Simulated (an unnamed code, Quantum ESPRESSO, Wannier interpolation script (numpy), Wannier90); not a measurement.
# Spin Hall response of Ta, part 2 of 2

How well does Ta turn a charge current into a spin current?

Quantum ESPRESSO and Wannier90; PBE, plane waves, spinors with spin–orbit coupling; Wannier interpolation.

So far. Step 2 (The state with spin–orbit coupling): The run, held to time reversal, converged; its Fermi energy lies at 18.49 eV on this program's zero.

### Step 7. Check of the interpolation

Level of this step: PBE plane-wave DFT on spinors with spin-orbit coupling, PseudoDojo norm-conserving fully relativistic potentials; Wannier interpolation (Wannier90).

Before any sum the model is held against the path.

File w.win:

```
(the same file with)
geninterp = true
```

Launch:

```console
$ OMP_NUM_THREADS=1 postw90.x w > geninterp.out
```

What it wrote:

```text
[excerpt: banners, tables of k-points and intermediate centres left out]
                                    SYSTEM
                                    ------
                              Lattice Vectors (Ang)
                    a_1    -1.651280   1.651280   1.651280
                    a_2     1.651280  -1.651280   1.651280
                    a_3     1.651280   1.651280  -1.651280
                   Unit Cell Volume:      18.01035  (Ang^3)
                        Reciprocal-Space Vectors (Ang^-1)
                    b_1     0.000000   1.902520   1.902520
                    b_2     1.902520   0.000000   1.902520
                    b_3     1.902520   1.902520  -0.000000
 *----------------------------------------------------------------------------*
 |   Site       Fractional Coordinate          Cartesian Coordinate (Ang)     |
 +----------------------------------------------------------------------------+
 | ta   1   0.00000   0.00000   0.00000   |    0.00000   0.00000   0.00000    |
 *----------------------------------------------------------------------------*
 *-------------------------------- POSTW90 -----------------------------------*
 |  Number of Wannier Functions               :                18             |
 |  Number of electrons per state             :                 1             |
 |  Scissor shift applied to conduction bands :             0.000             |
 |  Number of valence bands                   :       not defined             |
 |  Fermi energy (eV)                         :             0.000             |
 |  Output verbosity (1=low, 5=high)          :                 1             |
 |  Timing Level (1=low, 5=high)              :                 1             |
 |  Optimisation (0=memory, 3=speed)          :                 3             |
[... cut ...]
 |  Global interpolation k-points defined     :                 F             |
 *----------------------------------------------------------------------------*
 *----------------------------------------------------------------------------*
 *------------------------Generic Band Interpolation--------------------------*
 |  Compute Properties at given k-points      :                 T             |
 |  Calculate band gradients                  :                 F             |
 |  Write data into a single file             :                 T             |
 *----------------------------------------------------------------------------*
 *---------------------------------- K-MESH ----------------------------------*
 +----------------------------------------------------------------------------+
 |                    Distance to Nearest-Neighbour Shells                    |
 |                    ------------------------------------                    |
 |          Shell             Distance (Ang^-1)          Multiplicity         |
 |          -----             -----------------          ------------         |
 +----------------------------------------------------------------------------+
 | The b-vectors are chosen automatically                                     |
 | The following shells are used:                       1                     |
 +----------------------------------------------------------------------------+
 |                        Shell   # Nearest-Neighbours                        |
 |                        -----   --------------------                        |
 |                          1              12                                 |
 +----------------------------------------------------------------------------+
 | Completeness relation is fully satisfied [Eq. (B1), PRB 56, 12847 (1997)]  |
 +----------------------------------------------------------------------------+
 |                  b_k Vectors (Ang^-1) and Weights (Ang^2)                  |
 |                  ----------------------------------------                  |
 |            No.         b_k(x)      b_k(y)      b_k(z)        w_b           |
 |            ---        --------------------------------     --------        |
 +----------------------------------------------------------------------------+
 |                           b_k Directions (Ang^-1)                          |
 |                           -----------------------                          |
 |            No.           x           y           z                         |
 |            ---        --------------------------------                     |
 +----------------------------------------------------------------------------+
 Reading restart information from file w.chk :
 written on   at 19:29:35 ... done
 *---------------------------------------------------------------------------*
 |                      Generic Band Interpolation routines                  |
 *---------------------------------------------------------------------------*
 |                                All done.                                  |
 *---------------------------------------------------------------------------*
 All done: postw90 exiting
```

The job ended (1 MPI rank of Intel Xeon 6975P-C (Granite Rapids), shared host).

Wannier model against the run's bands. Electronic bands along the path, in eV, zero at the Fermi level; # counts the bands kept:

```csv
point,#1,#2,#3,#4,#5,#6,#7,#8
Γ,-7.92,-7.92,0.56,0.56,0.56,0.56,0.99,0.99
H,-3.83,-3.83,-3.83,-3.83,6.73,6.73,6.73,6.73
N,-4.40,-4.40,-1.57,-1.57,1.47,1.47,3.95,3.95
Γ,-7.92,-7.92,0.56,0.56,0.56,0.56,0.99,0.99
P,-1.71,-1.71,-1.10,-1.10,-1.10,-1.10,5.14,5.14
H,-3.83,-3.83,-3.83,-3.83,6.73,6.73,6.73,6.73
```

The same for DFT:

```csv
point,#1,#2,#3,#4,#5,#6,#7,#8
Γ,-7.92,-7.92,0.56,0.56,0.56,0.56,0.99,0.99
H,-3.83,-3.83,-3.83,-3.83,6.65,6.65,6.65,6.65
N,-4.40,-4.40,-1.57,-1.57,1.47,1.47,3.88,3.88
Γ,-7.92,-7.92,0.56,0.56,0.56,0.56,0.99,0.99
P,-1.71,-1.71,-1.06,-1.06,-1.06,-1.06,5.11,5.11
H,-3.83,-3.83,-3.83,-3.83,6.65,6.65,6.65,6.65
```

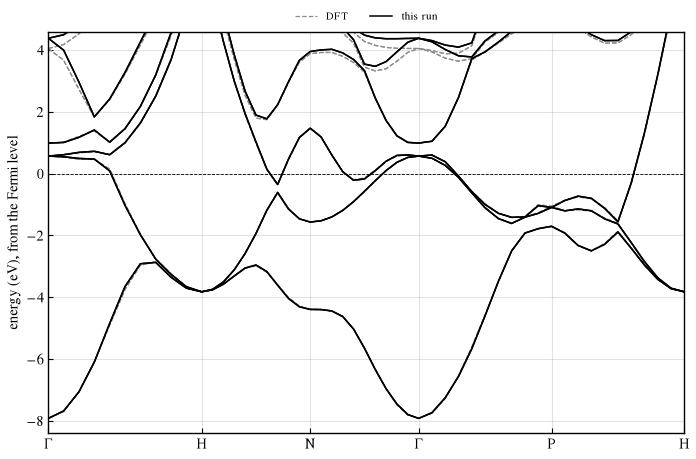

Electronic bands along the path; dashed: DFT.

Numbers from this step:

```yaml
miss_along_the_path_near_the_fermi_energy_r_m_s: 0.0176 eV
miss_along_the_path_near_the_fermi_energy_largest: 0.0585 eV
```

### Step 8. Sums over the zone

The spin Berry curvature peaks sharply where spin–orbit coupling splits states near the Fermi energy, so the sum is repeated on finer meshes, and a temperature smooths the occupation step.

A script takes Wannier90's subspace and gauge as they are, with no iterations of its own, and reads the exact spin matrices. Pairs of states closer than 0.02 eV are damped in the spin and orbital sums (the key broadening serves the optics alone). Meshes are rounded to multiples of the Wannier mesh, and the results are averaged over the point group, which imposes its zeros and equalities. 

File berry.in:

```
seed = w
model = wannier90
reduce_mesh = true
fermi_energy = 18.48534
temperature = 100
threads = 2
electrons = 5
meshes = 42 42 42  90 90 90  132 132 132
outer_window = 10.36 58.65
frozen_window = 10.36 21.49
broadening = 0.1
```

Launch:

```console
$ python berry.py berry.in
```

What it wrote:

```text
Wannier interpolation of Berry-phase quantities

 bands 38, functions 18, k-points 216 (6 6 6), neighbours 12
 states in the outer window: 32 to 36; frozen: 4 to 10
 subspace: Omega_I = 17.9576 A^2 [...]; least singular value of the projections 3.56e-02; [...]; share on the trial orbitals 0.9625
 total spread 30.8293 A^2
   n      centre (A)                     spread (A^2)
   1    0.0000    0.0000    0.0000     2.2102
   2    0.0000    0.0000    0.0000     2.2102
   3    0.0000    0.0000    0.0000     2.4146
   4    0.0000    0.0000    0.0000     2.4146
   5    0.0000    0.0000    0.0000     2.4147
   6    0.0000    0.0000    0.0000     2.4147
[...]
sums are averaged over 96 operations of the point group (48 with time reversal)
 Fermi level of the model for 5 electrons at 100 K: 18.4195 eV (-66 meV from the typed one)
 model ready after 5 s

 anomalous Hall conductivity at the Fermi level (S/cm)
   mesh            T = 0: yz          zx          xy    |  T: yz          zx          xy       seconds   points summed
   42   42   42          0.0         0.0         0.0  |         0.0         0.0         0.0      16.4     74088
   90   90   90          0.0         0.0         0.0  |         0.0         0.0         0.0       5.8     25920
  132  132  132          0.0         0.0         0.0  |         0.0         0.0         0.0      15.9     70848
 mesh 42 42 42: spin Hall z:xy x:yz y:zx    -118.0    -118.0    -118.0; orbital    4117.4    4117.4    4117.4; Nernst   0.000   0.000   0.000
 mesh 90 90 90: spin Hall z:xy x:yz y:zx    -119.1    -119.1    -119.1; orbital    4118.3    4118.3    4118.3; Nernst   0.000   0.000   0.000
 mesh 132 132 132: spin Hall z:xy x:yz y:zx    -118.5    -118.5    -118.5; orbital    4117.0    4117.0    4117.0; Nernst   0.000   0.000   0.000
 largest part removed by the averaging on the shifted mesh 42 42 42 (noise of model and mesh): ahc 0, shc 29, ohc 27

 at the Fermi level, T = 100 K: states below 5.000, density of states 1.326 /eV a cell
[...]
plasma energies xx yy zz (eV):    8.719    8.719    8.719
[...]
spin Hall conductivity ((hbar/e) S/cm); rows current, columns field
   x         0.0        0.0        0.0
             0.0        0.0     -118.5
             0.0      118.5        0.0
   y         0.0        0.0      118.5
             0.0        0.0        0.0
          -118.5        0.0        0.0
   z         0.0     -118.5        0.0
           118.5        0.0        0.0
             0.0        0.0        0.0
 orbital (atom-centred) Hall conductivity ((hbar/e) S/cm); rows current, columns field
   x         0.0        0.0        0.0
             0.0        0.0     4117.0
             0.0    -4117.0        0.0
   y         0.0        0.0    -4117.0
             0.0        0.0        0.0
          4117.0        0.0        0.0
   z         0.0     4117.0        0.0
         -4117.0        0.0        0.0
             0.0        0.0        0.0
[...]
done after 43 s
```

Run time: 43 s. Hardware: 2 threads; peak memory 0.33 GiB; 84 s of CPU time.

Counting electrons on the dense mesh moves the Fermi energy by -66 meV from the typed one; the mesh and smearing of the self-consistent run and the miss of the model all enter. All sums of the script use the moved value.

The model follows the run's bands within 1.5 eV of the Fermi energy to 18 meV r.m.s. and 58 meV at worst, inside the 50 and 400 meV that were set as limits.

On the meshes from coarse to fine the spin Hall component z:xy at 100 K reads -118, -119 and -118 (hbar/e) S/cm. The last step changes it by under 1 %, so at the Fermi energy the sum has settled for this model.

T = 100 K, mesh [132, 132, 132]. Spin Hall conductivity, z:xy = x:yz = y:zx against shift of the Fermi energy, zero at the neutral filling:

```csv
shift of the Fermi energy (eV),"spin Hall conductivity, z:xy = x:yz = y:zx ((hbar/e) S/cm)"
-1.50,564
-1.25,159
-1.00,-261
-0.75,-310
-0.50,-483
-0.25,-117
0.00,-119
0.25,-227
0.50,-486
0.75,-894
1.00,-1066
1.25,-1012
1.50,-939
```

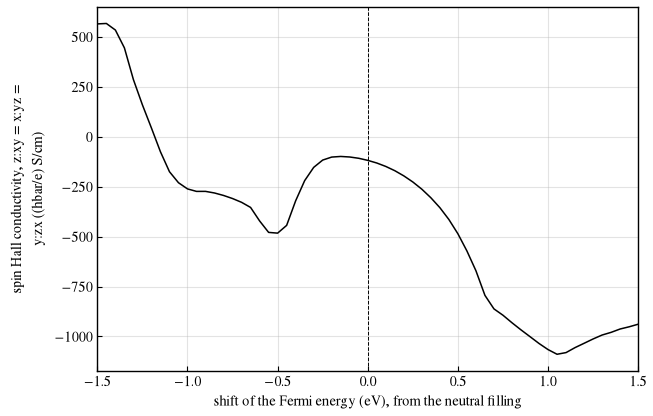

Spin Hall conductivity, z:xy = x:yz = y:zx, plotted against shift of the Fermi energy.

The orbital current is built from atom-centred L of all projected shells; its size, and at times its sign, hang on that choice and on the model.

T = 100 K, mesh [132, 132, 132]. Orbital Hall conductivity, z:xy = x:yz = y:zx against shift of the Fermi energy, zero at the neutral filling:

```csv
shift of the Fermi energy (eV),"orbital Hall conductivity, z:xy = x:yz = y:zx ((hbar/e) S/cm)"
-1.50,3482
-1.25,3118
-1.00,3291
-0.75,3504
-0.50,3702
-0.25,3811
0.00,4117
0.25,4332
0.50,4429
0.75,4431
1.00,4442
1.25,4452
1.50,4429
```

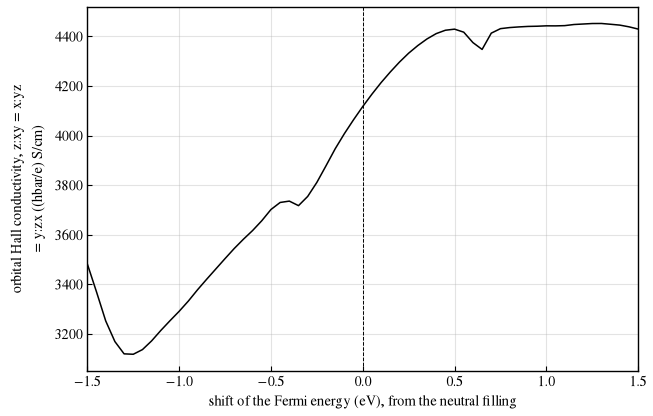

Orbital Hall conductivity, z:xy = x:yz = y:zx against shift of the Fermi energy.

### Step 9. Spin Hall conductivity by postw90

postw90 gives one component by its own formula, as a check of size and sign.

File w.win:

```
(the same file with)
berry = true
berry_task = shc
shc_method = qiao
berry_kmesh = 24 24 24
shc_alpha = 1
shc_beta = 2
shc_gamma = 3
kubo_adpt_smr = false
kubo_smr_fixed_en_width = 0.02
fermi_energy_min = 17.4853
fermi_energy_max = 19.4853
fermi_energy_step = 0.1
```

Launch:

```console
$ OMP_NUM_THREADS=1 mpirun -n 2 postw90.x w > shc.out
```

What it wrote:

```text
[excerpt: banners, tables of k-points and intermediate centres left out]
                                    SYSTEM
                                    ------
                              Lattice Vectors (Ang)
                    a_1    -1.651280   1.651280   1.651280
                    a_2     1.651280  -1.651280   1.651280
                    a_3     1.651280   1.651280  -1.651280
                   Unit Cell Volume:      18.01035  (Ang^3)
                        Reciprocal-Space Vectors (Ang^-1)
                    b_1     0.000000   1.902520   1.902520
                    b_2     1.902520   0.000000   1.902520
                    b_3     1.902520   1.902520  -0.000000
 *----------------------------------------------------------------------------*
 |   Site       Fractional Coordinate          Cartesian Coordinate (Ang)     |
 +----------------------------------------------------------------------------+
 | ta   1   0.00000   0.00000   0.00000   |    0.00000   0.00000   0.00000    |
 *----------------------------------------------------------------------------*
 *-------------------------------- POSTW90 -----------------------------------*
 |  Number of Wannier Functions               :                18             |
 |  Number of electrons per state             :                 1             |
 |  Scissor shift applied to conduction bands :             0.000             |
 |  Number of valence bands                   :       not defined             |
 |  Fermi energy     :      21 steps from   17.485 to   19.485 eV             |
 |  Output verbosity (1=low, 5=high)          :                 1             |
 |  Timing Level (1=low, 5=high)              :                 1             |
 |  Optimisation (0=memory, 3=speed)          :                 3             |
[... cut ...]
 +----------------------------------------------------------------------------+
 | Completeness relation is fully satisfied [Eq. (B1), PRB 56, 12847 (1997)]  |
 +----------------------------------------------------------------------------+
 |                  b_k Vectors (Ang^-1) and Weights (Ang^2)                  |
 |                  ----------------------------------------                  |
 |            No.         b_k(x)      b_k(y)      b_k(z)        w_b           |
 |            ---        --------------------------------     --------        |
 +----------------------------------------------------------------------------+
 |                           b_k Directions (Ang^-1)                          |
 |                           -----------------------                          |
 |            No.           x           y           z                         |
 |            ---        --------------------------------                     |
 +----------------------------------------------------------------------------+
 Reading restart information from file w.chk :
 written on   at 19:29:35 ... done
 Reading overlaps from w.mmn in get_AA_R
 Reading spin matrices from w.spn in get_SS_R : Created
 Reading spin matrices from w.spn in get_SHC_R : Created
 Reading overlaps from w.mmn in get_SHC_R
 Properties calculated in module  b e r r y
   * Spin Hall Conductivity
     Qiao's SHC (Phys.Rev.B 98.214402)
     Fermi energy scan
 Calculation started
 Interpolation grid: 24 24 24
 Using fixed smearing
       fixed smearing width    0.020 eV
 Output data files related to Spin Hall conductivity:
   * w-shc-fermiscan.dat
 All done: postw90 exiting
```

T = 0 K, mesh [24, 24, 24]. Spin Hall conductivity, z:xy against shift of the Fermi energy, zero at the Fermi energy typed for the model:

```csv
shift of the Fermi energy (eV),"spin Hall conductivity, z:xy ((hbar/e) S/cm)"
-1.000,-251
-0.900,-256
-0.800,-295
-0.700,-467
-0.600,-679
-0.500,-138
-0.400,-80.5
-0.300,-83.9
-0.200,89.1
-0.100,-2.4
0.000,-64.2
0.100,-130
0.200,-59.9
0.300,-239
0.400,-330
0.500,-469
0.600,-687
0.700,-783
0.800,-862
0.900,-944
1.000,-946
```

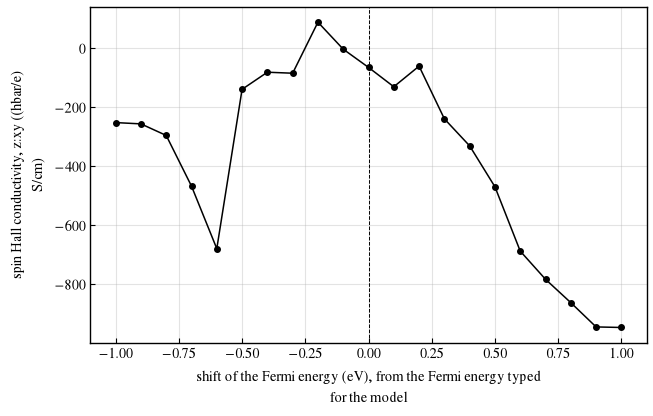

Spin Hall conductivity, z:xy, plotted against shift of the Fermi energy.

The scan is centred on the Fermi energy typed for the model. At zero temperature and on this coarse mesh it is a rough check: at zero shift it gives -64.2, and the dense sum at 100 K gave -118 for this component, at a Fermi energy moved by -66 meV.

### Step 10. Size in conductance quanta

The volume an atom is 18.01 Å³, and its cube root, d = 2.62 Å, serves as a length scale. One conductance quantum over that length gives (e²/h)/d = 3.874×10⁻⁵ S / 2.62×10⁻⁸ cm = 1479 S/cm. The computed -118 (ħ/e) × S/cm is -0.08 of that. For a sample with a resistivity of 50 μΩ cm (σ = 2×10⁴ S/cm, a value assumed for the example) the spin Hall angle, θ = (2e/ħ) σ_s/σ, would be 2 × -118/20000 = -1.2 %; authors who leave out the factor 2 quote half of that.

### Step 11. Outcome

```json
{"spin Hall conductivity z:xy (spin:current,field) at 100 K": "-118 (hbar/e) S/cm", "orbital Hall conductivity z:xy at 100 K, atom-centred L of all projected shells": "4117 (hbar/e) S/cm", "Wannier functions": "18, miss along the path 18 meV r.m.s. near the Fermi energy"}
```

What this shows: The spin Hall conductivity z:xy is -118 (hbar/e) S/cm. Along the transition series the intrinsic spin Hall conductivity tends to be negative up to about seven s and d electrons an atom and positive beyond, following the sign of L·S. This crystal has 5, and its sign follows the trend. Only the intrinsic part is computed; wherever there are carriers, scattering adds side-jump and skew parts of either sign.

[Logs and program files are shortened in this print: banners, set-up blocks, solver, clock and traceback lines can be left out without a mark of their own.]

[Logs are printed without paths, hosts, clocks, repeated set-up lines and the standing remarks that a program may print on its own settings, such as how far it seeks lower states.]

[Hosts, paths, dates, database ids (printed as entryN), source tags and the programs' standing remarks are cut or masked in the printed files.]

[Where a cell is said to come from a database of computed structures, the database is the Materials Project.]

[Lattice constants of own cells that a recipe calls measured were typed without a cited source.]

[This study's Quantum ESPRESSO runs used version 7.5.]
